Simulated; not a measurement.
# LaRh: what the electrons do

Space group Cmcm; the calculation finds a residual pressure of about −6 GPa at this fixed cell. The cell comes from a database of computed structures, not from a measurement.

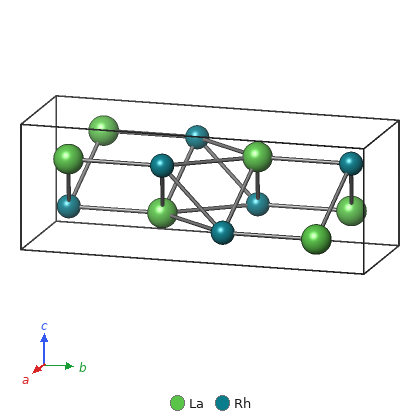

The conventional cell.

The calculation's input:

```
crystal:
  lattice:
    - [1.98258823, -5.742267175, 0.0]
    - [1.98258823, 5.742267175, 0.0]
    - [0.0, 0.0, 4.14756134]
  atoms:
    - { symbol: La, position: [0.861356, 0.138644, 0.75] }
    - { symbol: La, position: [0.138644, 0.861356, 0.25] }
    - { symbol: Rh, position: [0.58839867, 0.41160133, 0.75] }
    - { symbol: Rh, position: [0.41160133, 0.58839867, 0.25] }
basis:
  ecutwfc: 420
  fft_grid_basis: typed
kpoints:
  mp_grid: { grid: [10, 10, 8] }
hamiltonian:
  xc: lda
scf:
  occupations: { method: gaussian, width: 0.05 }
output:
  forces: true
  stress: true
  eigenvalues: true
  bader: true
  write_density: true
  volumetric_format: npy
  elf: true
```

Launched as:

```sh
dft run input.yaml --threads 1 --pin off --max-ram 2560MiB --backend cpu --events-out ev --progress --plain --runs-dir out
```

The picture shows the conventional cell (a = 3.97 Å, b = 11.48 Å, c = 4.15 Å, α = 90.00°, β = 90.00°, γ = 90.00°).

Theory: DFT LDA, scalar-relativistic, plane waves, PAW.

Core electrons are frozen (PAW), so the maps are meaningful between the atoms, not at the nuclei.

### 1. Bonding charge

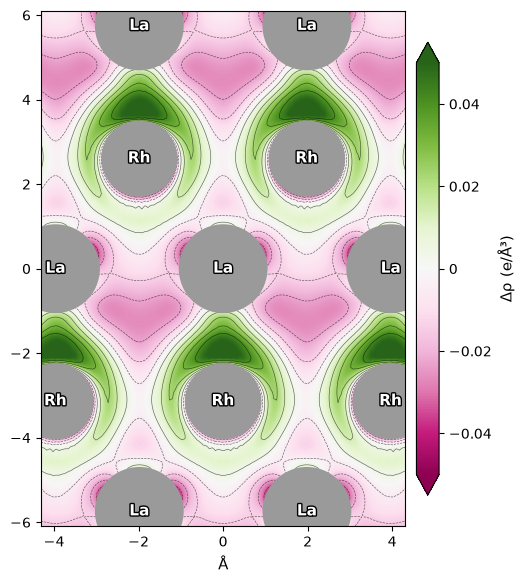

Bonding charge density, ρ(crystal) − Σ ρ(neutral atoms): a map on the (001) plane of the conventional cell, with grey discs over the atomic cores. Cores are masked to 1.0 Å (La) and 0.9 Å (Rh).

> Where does charge go when the atoms form this crystal?

Rh–Rh (2.90 Å): Δρ is +0.03 e/Å³ at the midpoint (this contact isn't in the plane drawn). La–Rh (2.93 Å): Δρ is +0.05 e/Å³ at the midpoint (this contact isn't in the plane drawn). Over the whole cell, outside the masked cores, the largest gain, 0.06 e/Å³, lies 1.1 Å from a rhodium nucleus, and the largest loss lies at the edge of the masked core of Rh. In all about 0.24 e an atom is rearranged against the free atoms. Bader charges: La +1.19 and Rh −1.19 e. Among metals such charges hang on how the charge between the atoms is shared out.

### 2. Taking out a sublattice

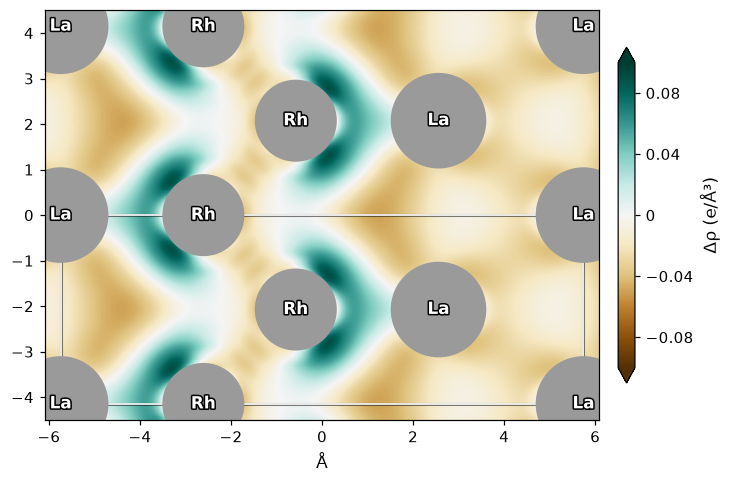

Density of the crystal less the densities of its La sublattice and of the rest (Rh), each computed alone with the atoms in place (the rest without spin, the La sublattice without): a map on the (100) plane of the conventional cell, with grey discs over the atomic cores. Cores are masked to 1.0 Å (La) and 0.9 Å (Rh).

> What does the difference density show?

Over the whole cell, outside the masked cores, the largest gain, 0.09 e/Å³, lies 1.0 Å from a rhodium nucleus, and the largest loss, 0.05 e/Å³, lies 2.4 Å from a lanthanum nucleus and 2.7 Å from a rhodium one.
- About 0.6 e is rearranged for each La atom.
- By Bader's partition La carries +1.19 e, so it gives electrons to the rest. Among metals such charges hang on how the charge between the atoms is shared out.

> How much energy binds the La sublattice to the rest, with both frozen?

E(crystal) − E(La sublattice) − E(rest) is −6.7 eV for each La atom (negative: bound). The references are the frozen sublattices, not the elements, so this isn't a formation energy. A moment in a sublattice run without spin would make it less negative.

### 3. Moving an atom

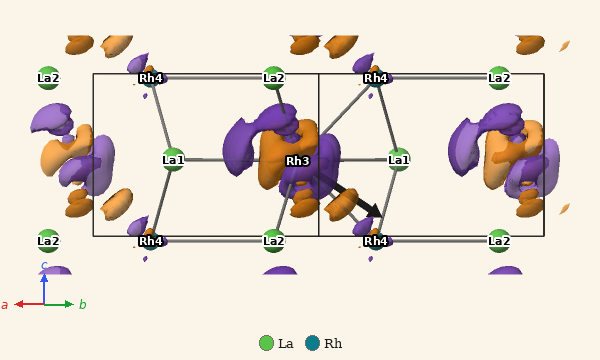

Rh3 was moved by 0.05 Å roughly along [−1 0 −1] in the axes of the cell drawn (arrow, not to scale). Change of the density less the rigid motion of the neutral atom's own density: orange surfaces at +0.003 and purple ones at −0.003 e/Å³, in the cell of the calculation (origin moved) seen along [110].

> How do the electrons respond beyond following the atom?

About 0.06 e is rearranged in the cell. Outside the cores the largest gain lies at the edge of the masked core of Rh, and the largest loss lies there too, on other sides.

> What restoring force does the calculation give for this move?

The force on it changes by 0.14 eV/Å along the move, against it: a stiffness of about 2.7 eV/Å² for this sublattice shift.

Run times: 51 s (base cell), 26 s (the rest), 25 s (sublattice La) and 2.5 min (moved atom), on 1 thread of Intel(R) Xeon(R) Platinum 8488C (Sapphire Rapids), with other jobs on the host.
